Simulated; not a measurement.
## Single-point calculation of C

- system: C (P6₃/mmc, 8 atoms in the cell)
- method: DFT, PBE, plane waves, PAW, no spin polarisation

The structure derives from an entry of the Crystallography Open Database. Some settings of this run were made unusual or wrong on purpose. Figures and captions count atoms from 1; the log counts them from 0 in places.

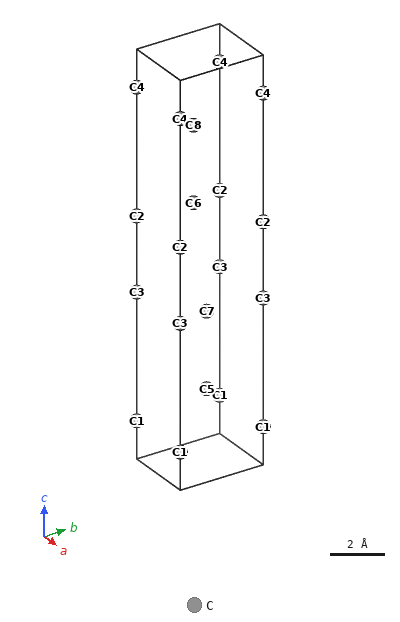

Figure 1. The structure (ball-and-stick view of the cell of the calculation, seen slightly off an axis; atoms are numbered from 1 in the order of the input).

The input:
```yaml
crystal:
  lattice:
    - [4.85192499, 0.0, 0.0]
    - [-2.42596249, 4.20189029, 0.0]
    - [0.0, 0.0, 15.99964047]
  atoms:
    - { symbol: C, position: [0.0, 0.0, 0.0929819197] }
    - { symbol: C, position: [0.0, 0.0, 0.5929819197] }
    - { symbol: C, position: [0.0, 0.0, 0.4070180803] }
    - { symbol: C, position: [0.0, 0.0, 0.9070180803] }
    - { symbol: C, position: [0.3333333333, 0.6666666667, 0.1554209301] }
    - { symbol: C, position: [0.6666666667, 0.3333333333, 0.6554209301] }
    - { symbol: C, position: [0.3333333333, 0.6666666667, 0.3445790699] }
    - { symbol: C, position: [0.6666666667, 0.3333333333, 0.8445790699] }
basis:
  ecutwfc: 420
kpoints:
  mp_grid: { grid: [12, 12, 4] }
hamiltonian:
  xc: pbe
scf:
  occupations: { method: gaussian, width: 0.02 }
  max_iter: 75
output:
  forces: true
  eigenvalues: true
  stress: true
```

Hardware: 2 threads of AMD EPYC (Zen 5), 64 GiB of memory available, shared host.

Launch command:
```bash
dft run input.yaml --threads 2 --pin off --max-ram 5120MiB --backend cpu --events-out ev --progress --plain --runs-dir out
```

The program's output:
```
Engine: dft, x86_64-unknown-linux-gnu
Pseudopotentials: kind: paw
Pseudopotential: C, paw, valence charge 4, recommended cutoff 420 eV (normal), C.paw
Functional definition: PBE
  parameter kappa = 0.804
  parameter beta = 0.06672455060314922
  exchange = pbe_x(kappa = kappa, mu = beta*pi^2/3)
  correlation = pbe_c(beta = beta)
Crystal: 8 atoms, lattice volume = 326.189 Å³
Basis set: ecut = 420 eV, 6335 PW (Γ), exchange–correlation on 72×72×216 points (8 copies of the dense FFT grid, shifted against one another)
Bands: 24, of which v1, the nominal top of the filled ones, is band 16 counted from 1 (15 counted from 0)
Symmetry: 24 space group operations
Space group: P63/mmc (ITA 194), of the structure as read, at distance tolerance 6.9e-5 Å
k-points: 57 of 576
Non-local potential: C, projectors of the file, l = 0: 2, l = 1: 2, l = 2: 1
PAW form: soft (Blöchl's): semilocal exchange-correlation on the pseudo side does not see the compensation charge
PAW one-centre angular grid: C, 110 points (default); XC on 64 Gauss nodes
Initial density: superposition of atomic densities (neutral atoms: chi_scale 0, normalization atom), corrected by the library's trained network
Initial wavefunctions: pseudopotential atomic-orbital guess
Functional: x = pbe(κ = 0.804, μ = 0.2195149727645171), c = pbe(β = 0.06672455060314922)
SCF iter   1: F=—  HF=-1949.231546 eV  |F-HF|=—  |Δ(HF+E_count)|=         —  Δρ=1.79e-3  dr2=2.38e-2  ethr=1.77e-3  ⟨swp⟩=4.0  Hψ=4858  notcnv=0
preconditioner: auto → LDOS  [metal: Δε(μ)=0.005 eV  Ē_g=4.900 eV  σ=0.020 eV  W_gap=0.14  n_scr=38 (ndim 8)  ℏωp=11.6 eV  f_vac=0.174  D(μ)=12.79/eV (n_scr^D=96)  β→1.0]
SCF iter   2: F=—  HF=-1949.237726 eV  |F-HF|=—  |Δ(HF+E_count)|=   6.18e-3  Δρ=6.79e-4  dr2=2.78e-3  ethr=7.43e-5  ⟨swp⟩=2.5  Hψ=2772  notcnv=0  defer=153
SCF iter   3: F=—  HF=-1949.237896 eV  |F-HF|=—  |Δ(HF+E_count)|=   1.69e-4  Δρ=3.18e-4  dr2=5.94e-4  ethr=8.70e-6  ⟨swp⟩=2.2  Hψ=1769  notcnv=0  defer=153
SCF iter   4: F=—  HF=-1949.237876 eV  |F-HF|=—  |Δ(HF+E_count)|=   1.97e-5  Δρ=9.96e-5  dr2=3.33e-5  ethr=1.85e-6  ⟨swp⟩=2.2  Hψ=2088  notcnv=0  defer=153
SCF iter   5: F=—  HF=-1949.237968 eV  |F-HF|=—  |Δ(HF+E_count)|=   9.15e-5  Δρ=2.09e-5  dr2=1.45e-6  ethr=1.04e-7  ⟨swp⟩=2.9  Hψ=2227  notcnv=0  defer=153
SCF iter   6: F=—  HF=-1949.237968 eV  |F-HF|=—  |Δ(HF+E_count)|=   5.95e-8  Δρ=5.96e-6  dr2=1.16e-7  ethr=4.53e-9  ⟨swp⟩=2.0  Hψ=1984  notcnv=0  defer=153
SCF iter   7: F=-1949.237968 eV  HF=-1949.237968 eV  |F-HF|=1.73e-9  |Δ(HF+E_count)|=   1.52e-8  Δρ=1.10e-6  dr2=3.92e-9  ethr=3.13e-10  ⟨swp⟩=6.9  Hψ=4986  notcnv=0
SCF 1 converged in 7 iterations: F = -1949.237968 eV  dr2 = 3.92e-9
  greatest PAW one-centre occupation: 0.768 electrons in one spin orbital (limit 2), on the C atom at site 7 (counted from 0), in its partial waves of l = 0
```

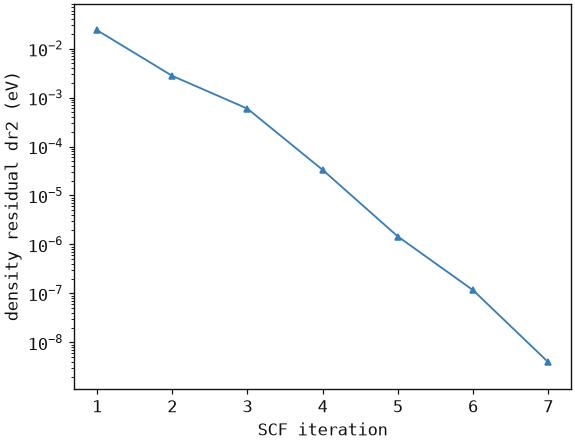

Figure 2. Convergence of the self-consistent field: density residual dr2 against the SCF iteration. The residual falls at every step.

```
SCF converged after 7 iterations
Free energy (F): -1949.237968 eV
Harris-Foulkes:  -1949.237968 eV  (|F-HF|=1.73e-9)
Internal energy: -1949.235397 eV  (E = F + TS)
E sigma→0 (E₀):  -1949.236682 eV
Entropy (-TS):   -0.002571 eV (-0.321 meV/atom)
Fermi energy:    -3.328643 eV
--- Per-component energies (eV) ---
  E_band       = -240.254665
  E_kinetic    = 545.255808
  E_local      = -1215.173530  (includes V_loc(G=0)·N_el)
  E_nonlocal   = 230.264330
  E_hartree    = 314.064033
  E_xc         = -328.189897
  E_vxc        = -399.580243  (∫ρ·V_xc dr)
  E_paw        = -774.831487  (= ΣΔE_a)
  E_vpaw       = -29.148293  (= ΣTr[D̂ρ^β])
  E_aug_tail   = -0.000000  (compensation charges beyond the density's cutoff)
  E_ewald      = -720.624654
  E_smearing   = -0.002571  (= −TS)
  E_closure    = 0.000000  (closes the sum)
  Σ components = -1949.237968   (vs F -1949.237968, Δ=0.00e0)
--- Forces (eV/Å), atoms counted from 1 ---
  atom   1  C     -0.00000000     0.00000000     0.00053913
  atom   2  C      0.00000000    -0.00000000     0.00053913
  atom   3  C     -0.00000000     0.00000000    -0.00053913
  atom   4  C      0.00000000    -0.00000000    -0.00053913
  atom   5  C      0.00000000    -0.00000000    -0.19914223
  atom   6  C     -0.00000000     0.00000000    -0.19914223
  atom   7  C      0.00000000    -0.00000000     0.19914223
  atom   8  C     -0.00000000     0.00000000     0.19914223
  max |Σ_I F_I| component: 5.55e-17 eV/Å
--- Stress (GPa, compression-positive) ---
       -9.188114      -0.000000       0.000000
       -0.000000      -9.188114       0.000000
        0.000000       0.000000      -8.804427
  P = ⅓ Tr σ = -9.0602 GPa (-90.602 kbar)
--- Band table (eV; the first three rows and the last of 57) ---
  k-point 0: bands = ["-12.2436", "-12.0631", "-12.0518", "-11.7930", "-10.7882", "-10.4858", "-10.4523", "-10.2252", "-3.6943", "-3.5092", "-3.5092", "-3.4384", "-3.4273", "-3.3791", "-3.3791", "-3.3775", "-3.3775", "-3.2150", "-3.2150", "-3.2082", "-2.0654", "-2.0318", "-2.0318", "-1.9538"]
  k-point 1: bands = ["-12.2309", "-12.1346", "-11.9701", "-11.8185", "-10.7587", "-10.5787", "-10.3692", "-10.2423", "-3.6747", "-3.5323", "-3.5001", "-3.5001", "-3.4313", "-3.4313", "-3.3385", "-3.3207", "-3.3207", "-3.2288", "-3.2288", "-3.2218", "-2.0612", "-2.0158", "-2.0158", "-1.9982"]
  k-point 2: bands = ["-12.1938", "-12.1938", "-11.8846", "-11.8846", "-10.6812", "-10.6812", "-10.2919", "-10.2919", "-3.6176", "-3.6176", "-3.4732", "-3.4732", "-3.4732", "-3.4732", "-3.2673", "-3.2673", "-3.2673", "-3.2673", "-3.2652", "-3.2652", "-2.0412", "-2.0412", "-1.9728", "-1.9728"]
  k-point 56: bands = ["-11.5376", "-11.5376", "-11.5319", "-11.5319", "-11.0931", "-11.0931", "-11.0420", "-11.0420", "-4.0967", "-4.0967", "-3.9500", "-3.9500", "-3.7691", "-3.7691", "-3.6905", "-3.6905", "-2.9361", "-2.9361", "-2.9267", "-2.9267", "-2.1968", "-2.1968", "-2.1891", "-2.1891"]
```

What the run reported:

```tsv
quantity	value
outcome	converged
space group (tolerance 0.01 Å)	P6₃/mmc (194)
electrons treated	32
free energy	−1949.2380 eV
Fermi energy	−3.329 eV
gap on the k-point mesh	none (metallic)
pressure	−9.06 GPa
largest force (length of the vector)	0.199 eV/Å
wall time	3.4 s (CPU time 6.6 s)
peak memory	0.76 GiB
```

Diagnosis:

This input holds a deliberate fault: a lattice typed in bohr (`crystal.lattice`). Numbers in bohr are read as ångström, so the cell is 1.89 times too large and the atoms hardly bond. The program still converged, but the numbers can't be taken as results for the intended system.
